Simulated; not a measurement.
# Mg_Zn in ZnO (P6_3mc), charge +1, part 2 of 2

One charge state (+1) of a substitutional impurity in ZnO (P6_3mc), run in a cell of 72 host atoms with 1 Zn taken out and 1 Mg put in.

Plane-wave PAW DFT, r2SCAN; relaxation and single points of a defect supercell at fixed charge in a uniform background.

So far: The starting structure; Relaxation, r2SCAN.

**2. Relaxation, r2SCAN (continued)**

Level of this step: plane-wave PAW DFT, r2SCAN; relaxation of all atoms of a defect supercell at fixed charge in a uniform background; PAW set soft_1.

Step by step:

| step | energy less that of the first step (eV) | largest force component (eV/Å) |
| --- | --- | --- |
| 1 | 0.0000 | 0.9336 |
| 2 | -0.6112 | 0.6079 |
| 3 | -1.0827 | 0.0165 |
| 4 | -1.0827 | 0.0164 |

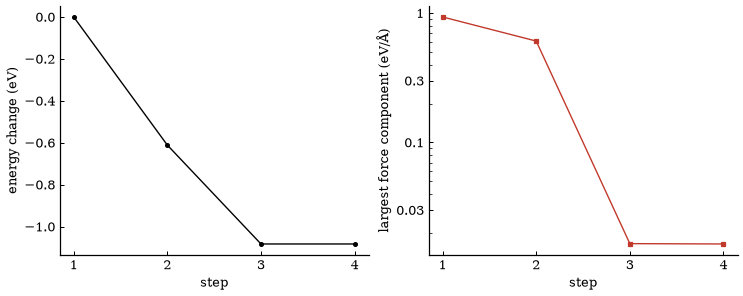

Energy and largest force along the relaxation.

The atoms that moved most (Å, from the sites as typed, ahead of the random displacement):

| atom | dx | dy | dz | length |
| --- | --- | --- | --- | --- |
| O36 | 0.001 | -0.001 | 0.014 | 0.014 |
| Zn34 | 0.001 | 0.000 | 0.013 | 0.013 |
| Zn33 | 0.008 | -0.004 | 0.006 | 0.011 |
| Zn9 | -0.006 | -0.006 | 0.004 | 0.009 |
| Zn62 | -0.001 | -0.007 | -0.006 | 0.009 |
| Zn41 | 0.002 | 0.008 | 0.003 | 0.009 |
| Zn45 | -0.001 | -0.007 | 0.004 | 0.008 |
| Zn6 | -0.007 | 0.002 | -0.004 | 0.008 |

The largest force component ends at 0.0164 eV/Å, within the tolerance of 0.02 eV/Å. The energy fell by 1.08 eV, counted from the randomly displaced start.

Neighbours of Mg38 at the end:

| atom | distance (Å) |
| --- | --- |
| O35 | 1.966 |
| O11 | 1.966 |
| O43 | 1.966 |
| O40 | 1.975 |
| Zn33 | 3.204 |
| Zn9 | 3.204 |
| Zn41 | 3.206 |
| Zn13 | 3.208 |
| Zn45 | 3.209 |
| Zn37 | 3.209 |
| O36 | 3.217 |
| Zn14 | 3.233 |
| Zn70 | 3.234 |
| Zn62 | 3.235 |
| Zn46 | 3.235 |
| Zn30 | 3.235 |

**3. Single point**

Defect states can disperse in a cell of this size, so the energy is taken again at a 2×2×2 shifted mesh, on the relaxed structure. This run also reports how far each state near the gap is spread, and the spin density at the nuclei.

The sampling is now a 2×2×2 shifted mesh.

qp1_M1.point/input.yaml reads:

```yaml
crystal:
  checkpoint: "../qp1_M1.relax.run"
  host: checkpoint
total_charge: 1
basis:
  ecutwfc: 500
  xc_grid: 2
hamiltonian:
  xc: r2scan
  pseudopotentials: { kind: paw, paw: { folder: soft_1 } }
kpoints:
  mp_grid: { grid: [2, 2, 2], shift: [0.5, 0.5, 0.5] }
magnetization:
  spin_polarized: true
  initial_magnetization: 1
  spin_locking: { lock_magnetization: hard }
scf:
  occupations: { method: fermi_dirac, width: 0.01 }
  max_iter: 80
output:
  forces: true
  eigenvalues: true
  charged_corrections:
    epsilon: [5.3, 5.3, 5.34]
    static_epsilon: [10.07, 10.07, 10.93]
    defect_position: [0.444444, 0.555556, 0.500209]
  eigenstates: { localisation: true }
  populations: true
  efg: {}
checkpoint:
  read: "../qp1_M1.relax.run"
  write: "../qp1_M1.point.run"
  compress: false
  write_wavefunctions: false
  write_every: 100000
```

The run is started by

```bash
$ dft run input.yaml --threads 4 --pin off --max-ram 15073MiB --backend cpu --events-out ev --progress --plain --runs-dir out
```

Numbers of over 12 decimals in the logs are rounded to 6 here.

What it wrote:

```text
[...]
crystal.checkpoint: the structure is that of <dir>, a `relax` run, at its step 4: its result, under r2scan at a charge of 1 e; 72 atoms read, 0 with a starting moment; crystal.structure_sha256 for this input is
[...]
Crystal: 72 atoms, lattice volume = 850.248 Å³
Basis set: ecut = 500 eV, 21561 PW (Γ), exchange–correlation on 144×144×160 points (8 copies of the dense FFT grid, shifted against one another)
Bands: 395, of which v1, the nominal top of the filled ones, is band 323 counted from 1 (322 counted from 0)
Symmetry: 1 space group operations
[...]
k-points: 4 of 8 (time reversal used)
[...]
Stability of the state it starts from, as read at its close in the collinear treatment: not read, because the mixer in use, unlike msr1, does not test its closes by its own steps (another_mixer); its run was given moments
Starting moments: Σ|m| = 1 μB on 72 of 72 sites; this step starts from the density that it was given
[...]
SCF iter  11: F=-138827.506767 eV  HF=-138827.506767 eV  |F-HF|=1.11e-9  |Δ(HF+E_count)|=   6.05e-8  Δρ=7.95e-7 (↑6.77e-7 ↓7.95e-7)  dr2=1.21e-8  dr2_τ=1.03e-10  dr2_m=1.71e-10  M=1.000 μB ∫|m|=1.224 μB  ethr=7.75e-12  ⟨swp⟩=3.1  Hψ=8156  notcnv=0
SCF 1 converged in 11 iterations: F = -138827.506767 eV  dr2 = 1.21e-8
[...]
this state was not tested for a lower state beside it, because the mixer in use, unlike msr1, does not test its closes by its own steps (another_mixer; see scf.mixing.algorithm and scf.lower_state_search)
SCF converged after 11 iterations
Magnetization: 1.0000 μB (323.0000 up, 322.0000 down)
Absolute magnetization: 1.2295 μB (∫|ρ↑−ρ↓|, with the PAW one-centre terms)
[...]
Per-site moments (μB) at R_I (Å): [(0.00828571, 0.812714), (0.00864123, 0.812432), (0.021380, 0.812954), [... 69 left out ...]
Free energy (F): -138827.506767 eV
[...]
Internal energy: -138827.502948 eV  (E = F + TS)
E sigma→0 (E₀):  -138827.504857 eV
Entropy (-TS):   -0.003820 eV (-0.053 meV/atom)
Fermi energy:    6.690299 (↑ 7.816516, ↓ 6.666316) eV
[...]
--- Forces (eV/Å), atoms counted from 1 ---
  atom   1  Zn    -0.00154428    -0.00328058     0.00640705
  atom   2  Zn    -0.00099123    -0.00165447     0.01082258
  [... 6 atoms left out ...]
  atom   9  Zn     0.00379265     0.00430473     0.00041835
  [... 1 atom left out ...]
  atom  11  O      0.00700495     0.00198948     0.00711321
  [... 1 atom left out ...]
  atom  13  Zn     0.01400232    -0.01182561     0.00295482
  [... 19 atoms left out ...]
  atom  33  Zn     0.00307658     0.00482999     0.00264744
  [... 1 atom left out ...]
  atom  35  O      0.00416001    -0.00095378    -0.00596668
  [... 1 atom left out ...]
  atom  37  Zn    -0.00194968    -0.00030108     0.00482275
  atom  38  Mg    -0.00405841     0.00354943    -0.01731242
  [... 1 atom left out ...]
  atom  40  O     -0.00655694     0.00230742    -0.01420796
  [... 2 atoms left out ...]
  atom  43  O      0.00274505    -0.00708580     0.00263540
  [... 1 atom left out ...]
  atom  45  Zn     0.01786138    -0.00488109     0.00254875
  [... 27 atoms left out ...]
  max |Σ_I F_I| component: 2.30e-2 eV/Å
--- PAW observables at the nuclei: V_zz in 10²¹ V/m², potentials from the cell's mean, atoms counted from 1 ---
  [... 16 lines on atoms farther from the defect left out ...]
  atom   9  Zn V_zz =    +0.257365   η = 0.6072   by run symmetry: allowed
            electrostatic potential = -3945.655954 V   contact ρ = 169865.354741 e/Å³   contact ρ_s (e/Å³): all electrons -0.132409, valence -0.122696
  [... 2 lines on atoms farther from the defect left out ...]
  atom  11  O  V_zz =    -3.417828   η = 0.0900   by run symmetry: allowed
[...]
atom  13  Zn V_zz =    -0.397149   η = 0.8299   by run symmetry: allowed
[...]
atom  33  Zn V_zz =    +0.150180   η = 0.6458   by run symmetry: allowed
[...]
atom  35  O  V_zz =    -3.489568   η = 0.1385   by run symmetry: allowed
[...]
atom  37  Zn V_zz =    -0.491369   η = 0.6076   by run symmetry: allowed
[...]
atom  38  Mg V_zz =    +0.230603   η = 0.0334   by run symmetry: allowed
[...]
atom  40  O  V_zz =    -3.569998   η = 0.0495   by run symmetry: allowed
[...]
atom  43  O  V_zz =    -3.411250   η = 0.0966   by run symmetry: allowed
[...]
atom  45  Zn V_zz =    -0.396541   η = 0.8565   by run symmetry: allowed
[...]
F Makov-Payne    = n/a  (the rows are of the electrons' constant alone; dft place-levels tells what screens the charge)
[...]
--- Band table (eV; the first three rows and the last of 8) ---
[...]
[... further k-points left out ...]
--- Löwdin populations: 72 sites ---
  site symbol       q [e]    m [muB]
     0     Zn     10.5096     0.0041
     1     Zn     10.5090     0.0043
  [... 6 atoms left out ...]
     8     Zn     10.5119     0.0037
  [... 1 atom left out ...]
    10      O      7.3332     0.0143
  [... 1 atom left out ...]
    12     Zn     10.5114     0.0037
  [... 19 atoms left out ...]
    32     Zn     10.5119     0.0037
  [... 1 atom left out ...]
    34      O      7.3324     0.0162
  [... 1 atom left out ...]
    36     Zn     10.5114     0.0037
    37     Mg      8.4171    -0.0008
  [... 1 atom left out ...]
    39      O      7.3309     0.0171
  [... 2 atoms left out ...]
    42      O      7.3332     0.0143
  [... 1 atom left out ...]
    44     Zn     10.5114     0.0037
  [... 27 atoms left out ...]
  spilling = 0.009024 (of n_electrons = 645.000000)
```

Elapsed: 8 min, on 4 threads of Arm Neoverse V2, shared host; peak memory 8.2 GiB; 30 min of CPU time.

In the SCF lines HF is the Harris–Foulkes energy and dr2 the Hartree energy of the density residual, in eV; the loop may stop once dr2 is under the threshold and the program's other checks hold. Hψ counts applications of the Hamiltonian.

Under r2SCAN at a 2×2×2 shifted mesh the largest force component on this structure is 0.02 eV/Å.

From eigenstates.tsv, first k-point; energies on the run's zero. The participation number counts the atoms that a state is spread over, of 72; bands count from 0.

| spin | band | energy (eV) | occupation | participation | largest share on | share |
| --- | --- | --- | --- | --- | --- | --- |
| down | 317 | 6.390 | 1.00 | 52.5 | O36 | 0.04 |
| down | 318 | 6.413 | 1.00 | 47.6 | O27 | 0.04 |
| down | 319 | 6.438 | 1.00 | 60.5 | O60 | 0.03 |
| down | 320 | 6.448 | 1.00 | 54.0 | O39 | 0.04 |
| down | 321 | 6.576 | 1.00 | 61.3 | O51 | 0.02 |
| down | 322 | 6.647 | 0.87 | 62.4 | O52 | 0.02 |
| down | 323 | 9.530 | 0.00 | 71.1 | O55 | 0.02 |
| down | 324 | 10.389 | 0.00 | 59.4 | O63 | 0.02 |
| down | 325 | 10.437 | 0.00 | 59.1 | Zn34 | 0.03 |
| down | 326 | 10.697 | 0.00 | 70.0 | O4 | 0.02 |
| down | 327 | 11.309 | 0.00 | 56.9 | O27 | 0.03 |
| up | 317 | 6.353 | 1.00 | 47.8 | O36 | 0.04 |
| up | 318 | 6.374 | 1.00 | 48.3 | O27 | 0.04 |
| up | 319 | 6.395 | 1.00 | 60.4 | O60 | 0.03 |
| up | 320 | 6.405 | 1.00 | 53.4 | O39 | 0.04 |
| up | 321 | 6.537 | 1.00 | 61.5 | O51 | 0.02 |
| up | 322 | 6.608 | 1.00 | 62.7 | O52 | 0.02 |
| up | 323 | 9.508 | 0.00 | 71.1 | O55 | 0.02 |
| up | 324 | 10.368 | 0.00 | 59.3 | O63 | 0.02 |
| up | 325 | 10.417 | 0.00 | 59.1 | Zn34 | 0.03 |
| up | 326 | 10.677 | 0.00 | 70.0 | O4 | 0.02 |
| up | 327 | 11.290 | 0.00 | 56.9 | O27 | 0.03 |

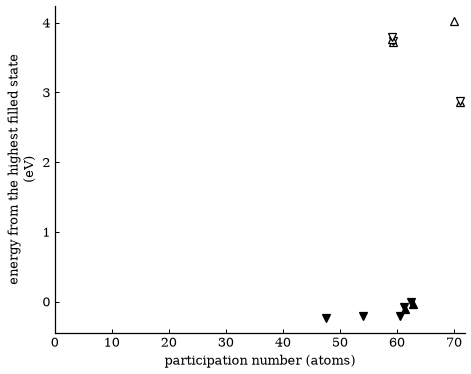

States next to the filling edge at the first k-point: energy against spread. Filled marks are occupied, open marks empty; triangles up and down are the spins.

Valence electrons by atom (Löwdin), nearest atoms first, with the excess over far atoms of the same element, which can also hold differences between inequivalent host sites (the log counts sites from 0):

| atom | distance from the centre (Å) | electrons | excess |
| --- | --- | --- | --- |
| Mg38 | 0.00 | 8.417 | - |
| O35 | 1.97 | 7.332 | 0.033 |
| O43 | 1.97 | 7.333 | 0.034 |
| O11 | 1.97 | 7.333 | 0.034 |
| O40 | 1.97 | 7.331 | 0.032 |
| Zn13 | 3.21 | 10.511 | 0.002 |
| Zn33 | 3.21 | 10.512 | 0.003 |
| Zn37 | 3.21 | 10.511 | 0.002 |

The atoms' spheres hold 1.05 of the 1 μB, none over 0.03 μB.

Isotropic hyperfine couplings from the contact spin densities (Fermi contact term with core polarisation, no dipolar part), the largest:

| atom | isotope | distance from the centre (Å) | contact spin density (e/Å³) | A (MHz) |
| --- | --- | --- | --- | --- |
| Zn50 | 67Zn | 7.65 | -0.164 | -6.8 |
| Zn18 | 67Zn | 7.65 | -0.163 | -6.8 |
| Zn10 | 67Zn | 6.13 | -0.159 | -6.6 |
| Zn42 | 67Zn | 6.14 | -0.158 | -6.6 |
| Zn21 | 67Zn | 4.55 | -0.158 | -6.6 |
| Zn58 | 67Zn | 6.13 | -0.158 | -6.6 |
| Zn66 | 67Zn | 6.13 | -0.158 | -6.6 |
| Zn2 | 67Zn | 6.13 | -0.158 | -6.6 |
| Zn26 | 67Zn | 6.13 | -0.158 | -6.5 |
| Zn61 | 67Zn | 5.58 | -0.156 | -6.5 |

From the caveats of place-levels on the r2SCAN run of this state at a 2×2×2 shifted mesh, each cut to its opening words:

- charge +1 (1 μB): it parts from the run at its places by a charge that spreads by about 3.3 Å along one vector (1.5 Å or more is wide), by its potential at epsilon [5.3, 5.3, [...]
- charge +1 (1 μB): a band-filling correction moves a carrier to the host's band edge, which changes its energy by -0.214 eV
- charge +1 (1 μB): its moments are held at its close (magnetization.spin_locking), by a field of 0.024 eV a Bohr magneton, and its energy and levels are of the state that this [...]
- charge +1 (1 μB): flagged: stability check not made

**4. Summary of results**

```
charge                                                                 : +1
total moment                                                           : 1.00 μB, locked in the input
energy gained in the first finished relaxation of this state as set up : 1.08 eV, from the randomly displaced start
largest displacement from the ideal sites                              : 0.01 Å
neighbours of Mg38                                                     : O 1.97, O 1.97, O 1.97, O 1.97, Zn 3.20, Zn 3.20, Zn 3.21, Zn 3.21, Zn 3.21, Zn 3.21, O 3.22, Zn 3.23, Zn 3.23, Zn 3.23 Å
move of Mg38 off its site                                              : 0.00 Å
states at the filling edge                                             : filled in part
```

What this shows: At charge +1 the cell relaxes by 1.08 eV from its start (a figure that depends in part on that start) in its first finished relaxation; after the last one (r2SCAN) atoms stand up to 0.01 Å from the ideal sites. place-levels (r2SCAN) holds charge +1 at 1 μB, and puts (+1/0) at 0.00 eV (with band filling) above the valence top, with a gap of 1.23 eV. The energy fell by 1.083 eV from the randomly displaced start; against the sites as typed, O36 ends farthest off, by 0.01 Å. Against a neutral run at the same places, place-levels reads the difference in charge as wide (3.34 Å where it is widest against the cell, wide from 1.46 Å); the carrier so read can be that of either run. Under r2SCAN at a 2×2×2 shifted mesh, some levels at the filling edge are filled in part, under a smearing of 0.01 eV. Under r2SCAN at a 2×2×2 shifted mesh, the place-levels run that reads this state adds a band-filling term of -0.21 eV, which it does where it finds carriers beyond a band edge of the host. Under r2SCAN the spin or a carrier reads as spread out; as far as it is, those hyperfine couplings shrink as the cell grows and aren't those of a centre alone. What this leaves open: r2SCAN makes the gap too small and tends to spread out bound carriers.

[Logs are printed without paths, hosts, clocks, repeated set-up lines and the standing remarks that a program may print on its own settings, such as how far it seeks lower states.]

[Hosts, paths, dates, database ids (printed as entryN), source tags and the programs' standing remarks are cut or masked in the printed files.]

[A defect's name tells the site on which it was built; relaxed atoms can leave that site.]

[For some hosts the program warned that the k-mesh of the response run may be too coarse for force constants and the static dielectric constant; such warnings are not shown here.]
